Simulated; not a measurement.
Geometry relaxation of W3N4 (part 1 of 2)

- system: W3N4 (slab, 7 atoms in the cell)
- method: DFT PBE, scalar-relativistic, plane waves, PAW, no spin polarisation

The structure derives from an entry of the Crystallography Open Database. The input holds or restrains some coordinates. Forces given for the steps count only the free coordinates. It belongs to a series of runs on one base structure; here: clean surface, atoms relaxed.

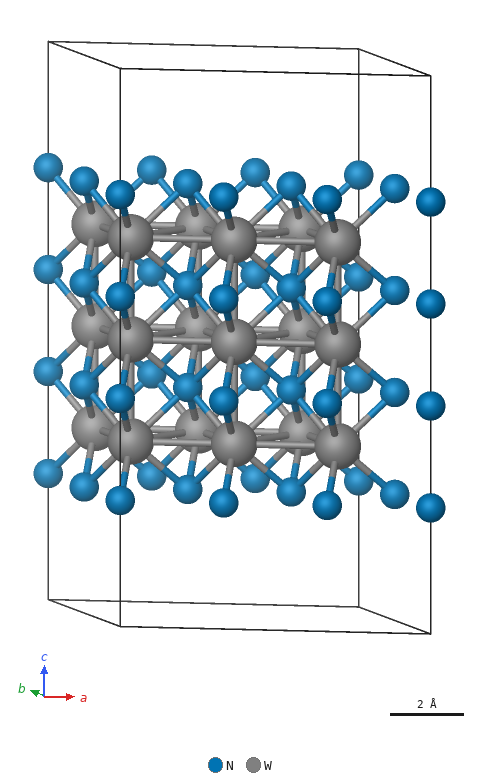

Fig. 1: The starting structure (ball-and-stick view of the 3 × 2 repeat of the cell, with the vacuum cut short, seen slightly off an axis). An atom can appear more than once, as a periodic image. Near neighbours in the periodic cell (some may lie outside the picture): N has 3 W at 2.19 Å; W has 6 N at 2.19 Å and 7 W at 2.83 to 2.89 Å; N has 6 W at 2.19 Å; W has 6 N at 2.19 Å and 8 W at 2.83 to 2.89 Å.

## Input file
```yaml
crystal:
  lattice:
    - [2.88999852, 0.0, 0.0]
    - [-1.44499926, 2.50281214, 0.0]
    - [0.0, 0.0, 25.489999967]
  atoms:
    - { symbol: "N", position: [0.0, 0.0, 0.333464104] }
    - { symbol: W, position: [0.33333333, 0.66666667, 0.3889760659] }
    - { symbol: "N", position: [0.0, 0.0, 0.4444880381] }
    - { symbol: W, position: [0.33333333, 0.66666667, 0.5] }
    - { symbol: "N", position: [0.0, 0.0, 0.5555119619] }
    - { symbol: W, position: [0.33333333, 0.66666667, 0.6110239341] }
    - { symbol: "N", position: [0.0, 0.0, 0.666535896] }
basis:
  ecutwfc: 420
  fft_grid_basis: typed
kpoints:
  mp_grid: { grid: [12, 12, 1] }
hamiltonian:
  xc: pbe
scf:
  occupations: { method: gaussian, width: 0.05 }
output:
  forces: true
  eigenvalues: true
efield:
  axis: 3
  dipole_correction: true
  ramp_width: 0.04
relax:
  adjacent_minimum: "off"
  f_tol: 0.04
  max_steps: 40
  constraints: [{ sites: [0, 1, 2] }]
```

Command:
```bash
dft run input.yaml --threads 1 --pin off --max-ram 2211MiB --backend cpu --events-out ev --progress --plain --runs-dir out
```

## Output
```
Engine: dft, x86_64-unknown-linux-gnu
Pseudopotentials: kind: paw
Pseudopotential: N, paw, valence charge 5, recommended cutoff 420 eV (normal), N.paw
Pseudopotential: W, paw, valence charge 14, recommended cutoff 420 eV (normal), W.paw
Functional definition: PBE
  parameter kappa = 0.804
  parameter beta = 0.06672455060314922
  exchange = pbe_x(kappa = kappa, mu = beta*pi^2/3)
  correlation = pbe_c(beta = beta)
Crystal: 7 atoms, lattice volume = 184.372 Å³
Basis set: ecut = 420 eV, 3577 PW (Γ), exchange–correlation on 40×40×360 points (8 copies of the dense FFT grid, shifted against one another)
Bands: 38, of which v1, the nominal top of the filled ones, is band 31 counted from 1 (30 counted from 0)
Symmetry: 6 space group operations
k-points: 19 of 144 (time reversal used)
Non-local potential: N, projectors of the file, l = 0: 2, l = 1: 2, l = 2: 1
Non-local potential: W, projectors of the file, l = 0: 3, l = 1: 2, l = 2: 2, l = 3: 1
PAW form: soft (Blöchl's): semilocal exchange-correlation on the pseudo side does not see the compensation charge
PAW one-centre angular grid: N, 110 points (default); XC on 64 Gauss nodes
PAW one-centre angular grid: W, 590 points (default); XC on 64 Gauss nodes
Initial density: superposition of atomic densities (neutral atoms: chi_scale 0, normalization atom), corrected by the library's trained network
Initial wavefunctions: pseudopotential atomic-orbital guess
Functional: x = pbe(κ = 0.804, μ = 0.2195149727645171), c = pbe(β = 0.06672455060314922)
SCF iter   1: F=—  HF=-32690.049502 eV  |F-HF|=—  |Δ(HF+E_count)|=         —  Δρ=1.20e-2  dr2=2.22e0  ethr=1.77e-3  p=0.000 e·Å  D=2.83e-13 V/Å  ΔV_dip=-0.00 eV  dr2_dipole=5.66e-7  V_vac-E_F(+/−)=8.02/8.02 eV  ⟨swp⟩=9.3  Hψ=3920  notcnv=0
efield: sawtooth ramp at fractional position 0.9800 (placed from the atoms, in the widest stretch of the axis that holds none; the zero of the levels goes with the place), width 0.0400; the density the first Hamiltonian is built on has a dipole p = 0.000 e·Å; the dipole correction subtracts the counter field D = 2.83e-13 V/Å, which shifts the + side's vacuum level by -0.00 eV against the − side's; the planar-averaged density in the ramp window peaks in size at 4.8e-5 e/Å³
preconditioner: auto → LDOS  [insulator: Δε(μ)=0.064 eV  Ē_g=8.919 eV  σ=0.050 eV  W_gap=0.64  n_scr=18 (ndim 8)  ℏωp=16.9 eV  f_vac=0.569  D(μ)=1.25/eV (n_scr^D=8)  ε∞_Penn≈4.6  β→1.0]
SCF iter   2: F=—  HF=-32690.764221 eV  |F-HF|=—  |Δ(HF+E_count)|=   7.15e-1  Δρ=2.97e-2  dr2=1.62e1  ethr=1.77e-3  p=-0.000 e·Å  D=-1.34e-4 V/Å  ΔV_dip=0.00 eV  dr2_dipole=2.12e-4  V_vac-E_F(+/−)=8.19/8.18 eV  ⟨swp⟩=4.3  Hψ=1425  notcnv=0  defer=45  recentre
SCF iter   3: F=—  HF=-32689.899627 eV  |F-HF|=—  |Δ(HF+E_count)|=   8.65e-1  Δρ=5.17e-3  dr2=3.87e-1  ethr=1.77e-3  p=-0.000 e·Å  D=-1.59e-5 V/Å  ΔV_dip=0.00 eV  dr2_dipole=2.71e-7  V_vac-E_F(+/−)=7.98/7.98 eV  ⟨swp⟩=3.1  Hψ=1293  notcnv=0  defer=22
SCF iter   4: F=—  HF=-32689.876673 eV  |F-HF|=—  |Δ(HF+E_count)|=   2.30e-2  Δρ=2.24e-3  dr2=1.81e-2  ethr=6.25e-4  p=0.000 e·Å  D=3.86e-5 V/Å  ΔV_dip=-0.00 eV  dr2_dipole=3.40e-6  V_vac-E_F(+/−)=8.03/8.03 eV  ⟨swp⟩=2.1  Hψ=997  notcnv=0  defer=35
SCF iter   5: F=—  HF=-32689.875226 eV  |F-HF|=—  |Δ(HF+E_count)|=   1.45e-3  Δρ=4.46e-4  dr2=2.39e-3  ethr=2.91e-5  p=0.000 e·Å  D=3.75e-6 V/Å  ΔV_dip=-0.00 eV  dr2_dipole=6.35e-8  V_vac-E_F(+/−)=8.01/8.01 eV  ⟨swp⟩=2.1  Hψ=1031  notcnv=0  defer=37
SCF iter   6: F=—  HF=-32689.875124 eV  |F-HF|=—  |Δ(HF+E_count)|=   1.01e-4  Δρ=1.98e-4  dr2=1.19e-4  ethr=3.85e-6  p=0.000 e·Å  D=4.20e-6 V/Å  ΔV_dip=-0.00 eV  dr2_dipole=2.14e-7  V_vac-E_F(+/−)=8.01/8.01 eV  ⟨swp⟩=2.5  Hψ=1054  notcnv=0  defer=37
SCF iter   7: F=-32689.875101 eV  HF=-32689.875117 eV  |F-HF|=1.55e-5  |Δ(HF+E_count)|=   7.49e-6  Δρ=6.34e-5  dr2=1.95e-5  ethr=6.45e-8  p=-0.000 e·Å  D=-5.85e-6 V/Å  ΔV_dip=0.00 eV  dr2_dipole=1.30e-7  V_vac-E_F(+/−)=8.01/8.01 eV  ⟨swp⟩=13.8  Hψ=4486  notcnv=0
SCF 1 converged in 7 iterations: F = -32689.875101 eV  dr2 = 1.95e-5
  greatest PAW one-centre occupation: 1.000 electrons in one spin orbital (limit 2), on the W atom at site 5 (counted from 0), in its partial waves of l = 0
relax step   1: F+E_penalty+E_count = -32689.87510126 eV  Δ(F+E_penalty+E_count) = +0.000e0 eV  max|allowed force component| = 5.393e0 eV/Å  Δτ_max = 0.0000 Å  (7 SCF iters, dr2 threshold 4.00e-5 eV, accepted)
Initial density: handed on by an earlier stage of this run
Initial wavefunctions: those handed on with the density
iter 1 solved again at ethr=1.44e-3 eV; its pass at ethr=3.10e-3 eV (dr2=8.96e-1 eV) is discarded
SCF iter   1: F=—  HF=-32690.842209 eV  |F-HF|=—  |Δ(HF+E_count)|=         —  Δρ=2.06e-2  dr2=8.95e-1  ethr=1.44e-3  p=-0.000 e·Å  D=-5.57e-6 V/Å  ΔV_dip=0.00 eV  dr2_dipole=6.92e-2  V_vac-E_F(+/−)=7.95/7.95 eV  ⟨swp⟩=1.0  Hψ=3233  notcnv=0  defer=12
efield: sawtooth ramp at fractional position 0.9800 (handed on by an earlier solve), width 0.0400; the density the first Hamiltonian is built on has a dipole p = -0.000 e·Å; the dipole correction subtracts the counter field D = -5.57e-6 V/Å, which shifts the + side's vacuum level by +0.00 eV against the − side's; the planar-averaged density in the ramp window peaks in size at 1.3e-6 e/Å³
preconditioner: auto → LDOS  [insulator: Δε(μ)=0.079 eV  Ē_g=9.050 eV  σ=0.050 eV  W_gap=0.58  n_scr=18 (ndim 8)  ℏωp=16.9 eV  f_vac=0.575  D(μ)=1.93/eV (n_scr^D=10)  ε∞_Penn≈4.5  β→1.0]
SCF iter   2: F=—  HF=-32690.711874 eV  |F-HF|=—  |Δ(HF+E_count)|=   1.30e-1  Δρ=1.36e-2  dr2=5.97e-1  ethr=1.44e-3  p=0.059 e·Å  D=5.82e-2 V/Å  ΔV_dip=-1.48 eV  dr2_dipole=8.37e-2  V_vac-E_F(+/−)=6.71/8.20 eV  ⟨swp⟩=3.2  Hψ=1341  notcnv=0  defer=12
SCF iter   3: F=—  HF=-32690.662352 eV  |F-HF|=—  |Δ(HF+E_count)|=   4.95e-2  Δρ=1.73e-3  dr2=1.80e-2  ethr=9.63e-4  p=0.040 e·Å  D=3.96e-2 V/Å  ΔV_dip=-1.01 eV  dr2_dipole=2.37e-3  V_vac-E_F(+/−)=7.05/8.06 eV  ⟨swp⟩=2.1  Hψ=1285  notcnv=0  defer=36
SCF iter   4: F=—  HF=-32690.662780 eV  |F-HF|=—  |Δ(HF+E_count)|=   4.28e-4  Δρ=6.94e-4  dr2=1.65e-3  ethr=2.90e-5  p=0.042 e·Å  D=4.16e-2 V/Å  ΔV_dip=-1.06 eV  dr2_dipole=2.92e-4  V_vac-E_F(+/−)=7.00/8.06 eV  ⟨swp⟩=2.0  Hψ=1015  notcnv=0  defer=39
SCF iter   5: F=—  HF=-32690.662864 eV  |F-HF|=—  |Δ(HF+E_count)|=   8.41e-5  Δρ=4.13e-4  dr2=4.65e-4  ethr=2.66e-6  p=0.043 e·Å  D=4.23e-2 V/Å  ΔV_dip=-1.08 eV  dr2_dipole=9.34e-6  V_vac-E_F(+/−)=6.99/8.07 eV  ⟨swp⟩=2.1  Hψ=1027  notcnv=0  defer=39
SCF iter   6: F=-32690.662850 eV  HF=-32690.662839 eV  |F-HF|=1.12e-5  |Δ(HF+E_count)|=   2.53e-5  Δρ=8.14e-5  dr2=1.38e-5  ethr=1.61e-7  p=0.043 e·Å  D=4.24e-2 V/Å  ΔV_dip=-1.08 eV  dr2_dipole=1.45e-7  V_vac-E_F(+/−)=6.98/8.07 eV  ⟨swp⟩=14.3  Hψ=4636  notcnv=0
SCF 2 converged in 6 iterations: F = -32690.662850 eV  dr2 = 1.38e-5
  greatest PAW one-centre occupation: 1.000 electrons in one spin orbital (limit 2), on the W atom at site 1 (counted from 0), in its partial waves of l = 0
relax step   2: F+E_penalty+E_count = -32690.66285033 eV  Δ(F+E_penalty+E_count) = -7.877e-1 eV  max|allowed force component| = 7.425e-1 eV/Å  Δτ_max = 0.1915 Å  (6 SCF iters, dr2 threshold 1.00e-4 eV, accepted)
SCF iter   1: F=—  HF=-32690.691082 eV  |F-HF|=—  |Δ(HF+E_count)|=         —  Δρ=4.78e-3  dr2=4.89e-2  ethr=3.06e-3  p=0.043 e·Å  D=4.24e-2 V/Å  ΔV_dip=-1.08 eV  dr2_dipole=7.60e-3  V_vac-E_F(+/−)=7.00/8.08 eV  ⟨swp⟩=3.4  Hψ=1487  notcnv=0  defer=41
efield: sawtooth ramp at fractional position 0.9800 (handed on by an earlier solve), width 0.0400; the density the first Hamiltonian is built on has a dipole p = 0.043 e·Å; the dipole correction subtracts the counter field D = 4.24e-2 V/Å, which shifts the + side's vacuum level by -1.08 eV against the − side's; the planar-averaged density in the ramp window peaks in size at 4.2e-6 e/Å³
preconditioner: auto → LDOS  [metal: Δε(μ)=0.035 eV  Ē_g=9.052 eV  σ=0.050 eV  W_gap=0.38  n_scr=18 (ndim 8)  ℏωp=16.9 eV  f_vac=0.578  D(μ)=2.92/eV (n_scr^D=12)  β→1.0]
SCF iter   2: F=—  HF=-32690.683775 eV  |F-HF|=—  |Δ(HF+E_count)|=   7.31e-3  Δρ=2.27e-3  dr2=1.13e-2  ethr=7.89e-5  p=0.048 e·Å  D=4.71e-2 V/Å  ΔV_dip=-1.20 eV  dr2_dipole=2.68e-5  V_vac-E_F(+/−)=6.88/8.08 eV  ⟨swp⟩=3.1  Hψ=1623  notcnv=0  defer=41
SCF iter   3: F=—  HF=-32690.681963 eV  |F-HF|=—  |Δ(HF+E_count)|=   1.81e-3  Δρ=1.33e-3  dr2=4.43e-3  ethr=1.82e-5  p=0.046 e·Å  D=4.53e-2 V/Å  ΔV_dip=-1.15 eV  dr2_dipole=1.87e-4  V_vac-E_F(+/−)=6.93/8.08 eV  ⟨swp⟩=2.9  Hψ=1284  notcnv=0  defer=41
SCF iter   4: F=—  HF=-32690.681196 eV  |F-HF|=—  |Δ(HF+E_count)|=   7.66e-4  Δρ=1.76e-4  dr2=7.60e-5  ethr=7.15e-6  p=0.046 e·Å  D=4.52e-2 V/Å  ΔV_dip=-1.15 eV  dr2_dipole=9.45e-6  V_vac-E_F(+/−)=6.93/8.08 eV  ⟨swp⟩=2.6  Hψ=1098  notcnv=0  defer=41
SCF iter   5: F=-32690.681223 eV  HF=-32690.681218 eV  |F-HF|=5.25e-6  |Δ(HF+E_count)|=   2.12e-5  Δρ=5.87e-5  dr2=7.72e-6  ethr=5.56e-8  p=0.046 e·Å  D=4.52e-2 V/Å  ΔV_dip=-1.15 eV  dr2_dipole=2.92e-7  V_vac-E_F(+/−)=6.93/8.08 eV  ⟨swp⟩=16.8  Hψ=4546  notcnv=0
SCF 3 converged in 5 iterations: F = -32690.681223 eV  dr2 = 7.72e-6
relax step   3: F+E_penalty+E_count = -32690.68122282 eV  Δ(F+E_penalty+E_count) = -1.837e-2 eV  max|allowed force component| = 2.041e-1 eV/Å  Δτ_max = 0.0692 Å  (5 SCF iters, dr2 threshold 3.45e-5 eV, accepted)
SCF iter   1: F=—  HF=-32690.685508 eV  |F-HF|=—  |Δ(HF+E_count)|=         —  Δρ=1.85e-3  dr2=2.09e-2  ethr=1.12e-4  p=0.046 e·Å  D=4.52e-2 V/Å  ΔV_dip=-1.15 eV  dr2_dipole=6.35e-3  V_vac-E_F(+/−)=6.91/8.06 eV  ⟨swp⟩=3.1  Hψ=1653  notcnv=0  defer=39
efield: sawtooth ramp at fractional position 0.9800 (handed on by an earlier solve), width 0.0400; the density the first Hamiltonian is built on has a dipole p = 0.046 e·Å; the dipole correction subtracts the counter field D = 4.52e-2 V/Å, which shifts the + side's vacuum level by -1.15 eV against the − side's; the planar-averaged density in the ramp window peaks in size at 3.0e-6 e/Å³
preconditioner: auto → LDOS  [metal: Δε(μ)=0.006 eV  Ē_g=9.031 eV  σ=0.050 eV  W_gap=0.06  n_scr=18 (ndim 8)  ℏωp=16.9 eV  f_vac=0.576  D(μ)=2.85/eV (n_scr^D=12)  β→1.0]
SCF iter   2: F=—  HF=-32690.684498 eV  |F-HF|=—  |Δ(HF+E_count)|=   1.01e-3  Δρ=4.77e-4  dr2=1.00e-3  ethr=3.36e-5  p=0.047 e·Å  D=4.58e-2 V/Å  ΔV_dip=-1.17 eV  dr2_dipole=2.42e-4  V_vac-E_F(+/−)=6.91/8.08 eV  ⟨swp⟩=1.9  Hψ=999  notcnv=0  defer=39
SCF iter   3: F=—  HF=-32690.684592 eV  |F-HF|=—  |Δ(HF+E_count)|=   9.47e-5  Δρ=1.84e-4  dr2=9.94e-5  ethr=1.61e-6  p=0.047 e·Å  D=4.62e-2 V/Å  ΔV_dip=-1.18 eV  dr2_dipole=1.35e-5  V_vac-E_F(+/−)=6.90/8.08 eV  ⟨swp⟩=2.5  Hψ=1202  notcnv=0  defer=39
SCF iter   4: F=—  HF=-32690.684597 eV  |F-HF|=—  |Δ(HF+E_count)|=   4.74e-6  Δρ=7.63e-5  dr2=1.87e-5  ethr=1.60e-7  p=0.047 e·Å  D=4.63e-2 V/Å  ΔV_dip=-1.18 eV  dr2_dipole=3.56e-7  V_vac-E_F(+/−)=6.90/8.08 eV  ⟨swp⟩=2.9  Hψ=1203  notcnv=0  defer=39
SCF iter   5: F=-32690.684596 eV  HF=-32690.684597 eV  |F-HF|=7.31e-7  |Δ(HF+E_count)|=   3.54e-7  Δρ=2.07e-5  dr2=1.64e-6  ethr=4.20e-9  p=0.047 e·Å  D=4.63e-2 V/Å  ΔV_dip=-1.18 eV  dr2_dipole=2.93e-7  V_vac-E_F(+/−)=6.90/8.08 eV  ⟨swp⟩=13.5  Hψ=4524  notcnv=0
SCF 4 converged in 5 iterations: F = -32690.684596 eV  dr2 = 1.64e-6
relax step   4: F+E_penalty+E_count = -32690.68459587 eV  Δ(F+E_penalty+E_count) = -3.373e-3 eV  max|allowed force component| = 1.091e-1 eV/Å  Δτ_max = 0.0269 Å  (5 SCF iters, dr2 threshold 2.60e-6 eV, accepted)
SCF iter   1: F=—  HF=-32690.684571 eV  |F-HF|=—  |Δ(HF+E_count)|=         —  Δρ=5.31e-4  dr2=3.77e-4  ethr=1.64e-5  p=0.047 e·Å  D=4.63e-2 V/Å  ΔV_dip=-1.18 eV  dr2_dipole=5.98e-5  V_vac-E_F(+/−)=6.90/8.08 eV  ⟨swp⟩=2.1  Hψ=1433  notcnv=0  defer=21
efield: sawtooth ramp at fractional position 0.9800 (handed on by an earlier solve), width 0.0400; the density the first Hamiltonian is built on has a dipole p = 0.047 e·Å; the dipole correction subtracts the counter field D = 4.63e-2 V/Å, which shifts the + side's vacuum level by -1.18 eV against the − side's; the planar-averaged density in the ramp window peaks in size at 1.9e-6 e/Å³
preconditioner: auto → LDOS  [insulator: Δε(μ)=0.072 eV  Ē_g=9.026 eV  σ=0.050 eV  W_gap=0.51  n_scr=18 (ndim 8)  ℏωp=16.9 eV  f_vac=0.576  D(μ)=3.19/eV (n_scr^D=14)  ε∞_Penn≈4.5  β→1.0]
SCF iter   2: F=—  HF=-32690.684537 eV  |F-HF|=—  |Δ(HF+E_count)|=   3.44e-5  Δρ=2.98e-4  dr2=2.33e-4  ethr=6.07e-7  p=0.047 e·Å  D=4.64e-2 V/Å  ΔV_dip=-1.18 eV  dr2_dipole=1.34e-6  V_vac-E_F(+/−)=6.89/8.07 eV  ⟨swp⟩=3.4  Hψ=1582  notcnv=0  defer=22
SCF iter   3: F=—  HF=-32690.684506 eV  |F-HF|=—  |Δ(HF+E_count)|=   3.05e-5  Δρ=1.15e-4  dr2=3.72e-5  ethr=3.77e-7  p=0.047 e·Å  D=4.64e-2 V/Å  ΔV_dip=-1.18 eV  dr2_dipole=1.31e-6  V_vac-E_F(+/−)=6.89/8.07 eV  ⟨swp⟩=2.1  Hψ=1044  notcnv=0  defer=22
SCF iter   4: F=—  HF=-32690.684558 eV  |F-HF|=—  |Δ(HF+E_count)|=   5.21e-5  Δρ=2.47e-5  dr2=1.73e-6  ethr=6.00e-8  p=0.047 e·Å  D=4.64e-2 V/Å  ΔV_dip=-1.18 eV  dr2_dipole=9.45e-8  V_vac-E_F(+/−)=6.89/8.07 eV  ⟨swp⟩=2.7  Hψ=1115  notcnv=0  defer=22
SCF iter   5: F=-32690.684559 eV  HF=-32690.684559 eV  |F-HF|=2.65e-7  |Δ(HF+E_count)|=   6.38e-7  Δρ=4.91e-6  dr2=7.21e-8  ethr=1.61e-10  p=0.047 e·Å  D=4.64e-2 V/Å  ΔV_dip=-1.18 eV  dr2_dipole=1.37e-8  V_vac-E_F(+/−)=6.89/8.07 eV  ⟨swp⟩=11.9  Hψ=4771  notcnv=0
SCF 5 converged in 5 iterations: F = -32690.684559 eV  dr2 = 7.21e-8
relax step   5: F+E_penalty+E_count = -32690.68455900 eV  Δ(F+E_penalty+E_count) = +3.687e-5 eV  max|allowed force component| = 1.181e-1 eV/Å  Δτ_max = 0.0078 Å  (5 SCF iters, rejected (line search))
SCF iter   1: F=—  HF=-32690.684607 eV  |F-HF|=—  |Δ(HF+E_count)|=         —  Δρ=5.24e-4  dr2=3.51e-4  ethr=6.07e-6  p=0.047 e·Å  D=4.64e-2 V/Å  ΔV_dip=-1.18 eV  dr2_dipole=4.92e-5  V_vac-E_F(+/−)=6.89/8.07 eV  ⟨swp⟩=2.5  Hψ=1496  notcnv=0  defer=21
efield: sawtooth ramp at fractional position 0.9800 (handed on by an earlier solve), width 0.0400; the density the first Hamiltonian is built on has a dipole p = 0.047 e·Å; the dipole correction subtracts the counter field D = 4.64e-2 V/Å, which shifts the + side's vacuum level by -1.18 eV against the − side's; the planar-averaged density in the ramp window peaks in size at 2.1e-6 e/Å³
preconditioner: auto → LDOS  [insulator: Δε(μ)=0.073 eV  Ē_g=9.026 eV  σ=0.050 eV  W_gap=0.50  n_scr=18 (ndim 8)  ℏωp=16.9 eV  f_vac=0.576  D(μ)=3.09/eV (n_scr^D=14)  ε∞_Penn≈4.5  β→1.0]
SCF iter   2: F=—  HF=-32690.684577 eV  |F-HF|=—  |Δ(HF+E_count)|=   2.93e-5  Δρ=3.00e-4  dr2=2.47e-4  ethr=5.67e-7  p=0.047 e·Å  D=4.63e-2 V/Å  ΔV_dip=-1.18 eV  dr2_dipole=8.28e-7  V_vac-E_F(+/−)=6.90/8.08 eV  ⟨swp⟩=3.6  Hψ=1729  notcnv=0  defer=23
SCF iter   3: F=—  HF=-32690.684544 eV  |F-HF|=—  |Δ(HF+E_count)|=   3.34e-5  Δρ=1.12e-4  dr2=3.60e-5  ethr=3.99e-7  p=0.047 e·Å  D=4.63e-2 V/Å  ΔV_dip=-1.18 eV  dr2_dipole=1.07e-6  V_vac-E_F(+/−)=6.90/8.08 eV  ⟨swp⟩=2.1  Hψ=1041  notcnv=0  defer=23
SCF iter   4: F=—  HF=-32690.684597 eV  |F-HF|=—  |Δ(HF+E_count)|=   5.26e-5  Δρ=2.38e-5  dr2=1.72e-6  ethr=5.80e-8  p=0.047 e·Å  D=4.63e-2 V/Å  ΔV_dip=-1.18 eV  dr2_dipole=1.01e-7  V_vac-E_F(+/−)=6.90/8.08 eV  ⟨swp⟩=2.5  Hψ=1091  notcnv=0  defer=23
SCF iter   5: F=-32690.684597 eV  HF=-32690.684597 eV  |F-HF|=2.57e-7  |Δ(HF+E_count)|=   4.61e-7  Δρ=5.21e-6  dr2=8.54e-8  ethr=1.61e-10  p=0.047 e·Å  D=4.63e-2 V/Å  ΔV_dip=-1.18 eV  dr2_dipole=2.10e-8  V_vac-E_F(+/−)=6.90/8.08 eV  ⟨swp⟩=12.0  Hψ=4787  notcnv=0
SCF 6 converged in 5 iterations: F = -32690.684597 eV  dr2 = 8.54e-8
relax step   6: F+E_penalty+E_count = -32690.68459739 eV  Δ(F+E_penalty+E_count) = -1.520e-6 eV  max|allowed force component| = 1.091e-1 eV/Å  Δτ_max = 0.0000 Å  (5 SCF iters, accepted)
```

Time and hardware: the PBE relaxation behind this (7 atoms in its input) needed 48 s of wall time on one thread of Intel Xeon 6975P-C (Granite Rapids), with a peak memory of 0.44 GiB. The host was shared with other jobs. The program was a development build.
